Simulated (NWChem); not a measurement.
**C3H4O (cyclopropanone): SVWN5/6-311+G(d,p)**

Aim: the vertical ionisation energy of C3H4O (cyclopropanone) at SVWN5/6-311+G**, from 2 runs. 

The calculation is run with NWChem 7.3.0.

1 further run of the same task is left out (set aside as unsound or not needed).

**Experimental background.**

From NIST CCCBDB, for the gas: dipole moment 2.67 D.

The results are compared with them further down.

### Step 1. The system as given

The species is C3H4O (8 atoms), meant as a singlet with charge 0. As SMILES, `O=C1CC1`. The shape is that of a PBE0-D4/def2-TZVP optimisation.

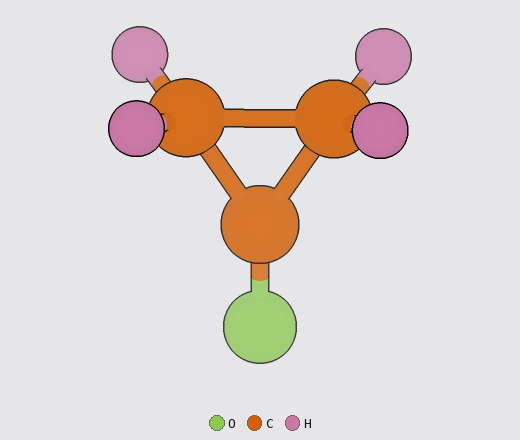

Viewed from a chosen angle; oxygen green, carbon orange, hydrogen pink.

### Step 2. Energy and forces at SVWN5/6-311+G(d,p)

The input, c3h4o.nw:

```
start c3h4o
memory stack 880 mb heap 220 mb global 1100 mb
charge 0

geometry units angstroms noautosym nocenter noautoz
 O       -1.866360       0.508710       0.864370
 C       -0.817550       0.222830       0.378650
 C        0.531030       0.648400       0.010540
 C        0.011210      -0.796200      -0.261680
 H        0.656030       1.307070      -0.842670
 H        1.269970       0.777560       0.794590
 H       -0.199200      -1.069440      -1.290510
 H        0.414850      -1.598930       0.346710
end

basis "ao basis" spherical bse
 O library 6-311+G**
 C library 6-311+G**
 H library 6-311+G**
end

dft
 xc slater vwn_5
 grid fine
 convergence energy 1e-08
 maxiter 100
 mulliken
 noprint "final vectors analysis"
end

task dft gradient
```

The run is started by

```bash
nwchem c3h4o.nw > c3h4o.out
```

Log:

```text
[...]
          Wavefunction type:  closed shell.
          No. of atoms     :     8
          No. of electrons :    30
[...]
          Charge           :     0
          Spin multiplicity:     1
[...]
          AO basis - number of functions:   112
[...]
              XC Information
              --------------
                        Slater Exchange Functional  1.000 local
                      VWN V Correlation Functional  1.000 local
[...]
 d= 0,ls=0.0,diis     1   -190.1991372361 -3.00D+02  2.36D-02  1.93D+00     1.6
[...]
 d= 0,ls=0.0,diis    11   -190.3222129570 -5.39D-09  1.56D-07  1.16D-10    13.3
         Total DFT energy =     -190.322212957003
      One electron energy =     -475.500405371878
           Coulomb energy =      200.493981452957
    Exchange-Corr. energy =      -24.638512284674
 Nuclear repulsion energy =      109.322723246592
[...]
      Total Density - Mulliken Population Analysis
     ---------------------------------------------
    Atom       Charge   Shell Charges
 -----------   ------   -------------------------------------------------------
    1 O    8     8.24   1.07  0.92  0.98  1.01  1.97  0.89  1.34  0.06 -0.00  0.02
    2 C    6     5.98   1.09  0.90  0.66  0.77  1.37  0.41  0.42  0.08  0.14  0.16
    3 C    6     6.31   1.09  0.90  0.68  0.73  1.51  0.52  0.87 -0.07  0.04  0.05
    4 C    6     6.31   1.09  0.90  0.68  0.73  1.51  0.52  0.87 -0.07  0.04  0.05
    5 H    1     0.79   0.26  0.45  0.05  0.02
    6 H    1     0.79   0.26  0.45  0.05  0.02
    7 H    1     0.79   0.26  0.45  0.05  0.02
    8 H    1     0.79   0.26  0.45  0.05  0.02
[...]
  wavefunction    = closed shell
                         DFT ENERGY GRADIENTS
    atom               coordinates                        gradient
                 x          y          z           x          y          z
   1 O      -3.526909   0.961323   1.633422    0.009238  -0.002517  -0.004279
   2 C      -1.544945   0.421088   0.715545   -0.010474   0.002854   0.004852
   3 C       1.003501   1.225298   0.019918    0.006645   0.005592  -0.000689
   4 C       0.021184  -1.504600  -0.494503    0.001796  -0.007895  -0.003230
   5 H       1.239717   2.470004  -1.592415   -0.001028  -0.004549   0.005472
   6 H       2.399895   1.469375   1.501557   -0.004977  -0.001144  -0.005058
   7 H      -0.376433  -2.020949  -2.438710    0.001374   0.002128   0.006735
   8 H       0.783953  -3.021540   0.655187   -0.002576   0.005532  -0.003803
[...]
```

Wall time 17 s (1 thread of Intel Xeon 6975P-C (Granite Rapids), shared host); peak memory 0.12 GiB.

### Step 3. The doublet cation: a single-point energy at USVWN5/6-311+G(d,p)

The input, run.py:

```python
from ase import Atoms
from ase.calculators.nwchem import NWChem

system = Atoms(['O', 'C', 'C', 'C', 'H', 'H', 'H', 'H'], positions=[
    [-1.866360, 0.508710, 0.864370],
    [-0.817550, 0.222830, 0.378650],
    [0.531030, 0.648400, 0.010540],
    [0.011210, -0.796200, -0.261680],
    [0.656030, 1.307070, -0.842670],
    [1.269970, 0.777560, 0.794590],
    [-0.199200, -1.069440, -1.290510],
    [0.414850, -1.598930, 0.346710],
])

calc = NWChem(
    label='c3h4o',
    theory='dft',
    memory='2200 mb',
    basis='6-311+G**',
    basispar='spherical bse',
    charge=1,
    dft={'xc': 'slater vwn_5', 'mult': '2', 'grid': 'fine', 'convergence': 'energy 1e-08', 'iterations': '100', 'mulliken': None},
    task='energy',
)
system.calc = calc

print("Total energy (eV):", round(system.get_potential_energy(), 6))
```

The run is started by

```bash
export ASE_NWCHEM_COMMAND="nwchem PREFIX.nwi > PREFIX.nwo"
python run.py
```

Log:

```text
Total energy (eV): -5169.412133
```

The calculator wrote c3h4o.nwi:

```
title "c3h4o"

permanent_dir c3h4o

scratch_dir c3h4o

start c3h4o

geometry units angstrom nocenter noautosym noautoz
  O  -1.8663600000000000e+00 5.0871000000000000e-01 8.6436999999999997e-01
  C  -8.1755000000000000e-01 2.2283000000000000e-01 3.7864999999999999e-01
  C  5.3103000000000000e-01 6.4839999999999998e-01 1.0540000000000001e-02
  C  1.1209999999999999e-02 -7.9620000000000002e-01 -2.6168000000000002e-01
  H  6.5603000000000000e-01 1.3070700000000000e+00 -8.4267000000000003e-01
  H  1.2699700000000000e+00 7.7756000000000003e-01 7.9459000000000002e-01
  H  -1.9919999999999999e-01 -1.0694399999999999e+00 -1.2905100000000000e+00
  H  4.1485000000000000e-01 -1.5989300000000000e+00 3.4671000000000002e-01
end

charge 1

memory 2200 mb

basis spherical bse noprint
   * library 6-311+G**
end

dft
  xc slater vwn_5
  mult 2
  grid fine
  convergence energy 1e-08
  iterations 100
  mulliken
end

task dft energy
```

c3h4o.nwo:

```text
Northwest Computational Chemistry Package (NWChem) 7.3.0
             --------------------------------------------------------

           Job information
           ---------------

    nwchem branch   = 7.3.0
    use scalapack   = T
    input           = c3h4o.nwi
    prefix          = c3h4o.
    data base       = c3h4o/c3h4o.db
    status          = startup
    nproc           =        1

           Memory information
           ------------------

    heap     =     72089598 doubles =      550.0 Mbytes
    stack    =     72089595 doubles =      550.0 Mbytes
    global   =    144179200 doubles =     1100.0 Mbytes (distinct from heap & stack)
    total    =    288358393 doubles =     2200.0 Mbytes
    verify   = yes
    hardfail = no

           Directory information
           ---------------------

  0 permanent = c3h4o
  0 scratch   = c3h4o

                                NWChem Input Module
                                -------------------

                                       c3h4o
                                       -----

 Scaling coordinates for geometry "geometry" by  1.889725989
 (inverse scale =  0.529177249)

                             Geometry "geometry" -> ""
                             -------------------------

 Output coordinates in angstroms (scale by  1.889725989 to convert to a.u.)

[... 17 lines left out ...]
            Nuclear Dipole moment (a.u.)
[... 70 lines left out ...]
  convergence criterion.
[... 16 lines left out ...]
          Convergence on density requested:  1.00D-05
[... 19 lines left out ...]
          Spatial weights used:  Erf1
[... 3 lines left out ...]
          Convergence aids based upon iterative change in
[... 84 lines left out ...]
         Total DFT energy =     -189.972393482193
[... 1 line left out ...]
           Coulomb energy =      191.944019299207
[... 1 line left out ...]
 Nuclear repulsion energy =      109.322723246592
[... 795 lines left out ...]
                     DFT Final Beta Molecular Orbital Analysis
[... 872 lines left out ...]
   alpha     81     82     83     84     85     86     87     88     89     90
    beta     81     82     83     84     86     85     87     88     89     91
 overlap   1.000  0.999  1.000  1.000  0.999  0.999  1.000  1.000  0.924  0.997

   alpha     91     92     93     94     95     96     97     98     99    100
    beta     90     92     93     94     95     96     98     97     99    100
 overlap   0.999  0.918  0.990  1.000  0.999  0.997  0.999  1.000  1.000  0.999

   alpha    101    102    103    104    105    106    107    108    109    110
    beta    101    102    103    104    105    106    107    108    109    110
 overlap   1.000  0.999  1.000  0.999  1.000  1.000  1.000  1.000  1.000  1.000

   alpha    111    112
    beta    111    112
 overlap   1.000  1.000

     --------------------------
     Expectation value of S2:
     --------------------------
      <S2> =      0.7521 (Exact =     0.7500)

 center of mass
 --------------
 x =  -1.04552703 y =   0.28497305 z =   0.48421809

 moments of inertia (a.u.)
 ------------------
         129.060386480851          25.952525813605          73.848142663911
          25.952525813605         236.442712764917         -31.453312955592
          73.848142663911         -31.453312955592         265.749392000708

     Multipole analysis of the density
     ---------------------------------

     L   x y z        total         alpha         beta         nuclear
     -   - - -        -----         -----         ----         -------
     0   0 0 0      1.000000    -15.000000    -14.000000     30.000000

     1   1 0 0      0.080393     14.580879     12.789217    -27.289703
[... 8 lines of this table left out ...]
     2   0 0 2    -13.493772    -26.238126    -24.308844     37.053199

 Task  times  cpu:       21.3s     wall:       21.3s
 Total times  cpu:       21.3s     wall:       21.3s
```

It took 22 s on 1 thread of Intel Xeon 6975P-C (Granite Rapids), shared host; peak memory 0.12 GiB.

### Step 4. Summary of results

Level: SVWN5/6-311+G**.

```
                                          quantity          value
                       singlet C3H4O: total energy  -190.32221 Eh
                      singlet C3H4O: dipole moment         2.99 D
           singlet C3H4O: largest force on an atom     0.611 eV/Å
                      doublet cation: total energy  -189.97239 Eh
doublet cation: HOMO energy (highest over α and β)      -14.38 eV
 doublet cation: LUMO energy (lowest over α and β)      -13.38 eV
                              doublet cation: ⟨S²⟩          0.752
vertical ionisation energy (to the doublet cation)       9.519 eV
```

In words: The vertical ionisation energy comes to 9.52 eV (918 kJ/mol). The largest force (singlet C3H4O) is 0.61 eV/Å: the shape isn't a stationary point for this species at this level. At SVWN5/6-311+G**: Experiment gives 2.67 D for the dipole moment (NIST CCCBDB), so the computed value is 0.32 D (12 %) too high. Mulliken charges (doublet cation) run from -0.28 on C3 to +0.32 on H5; in a basis this large or diffuse they mean little.
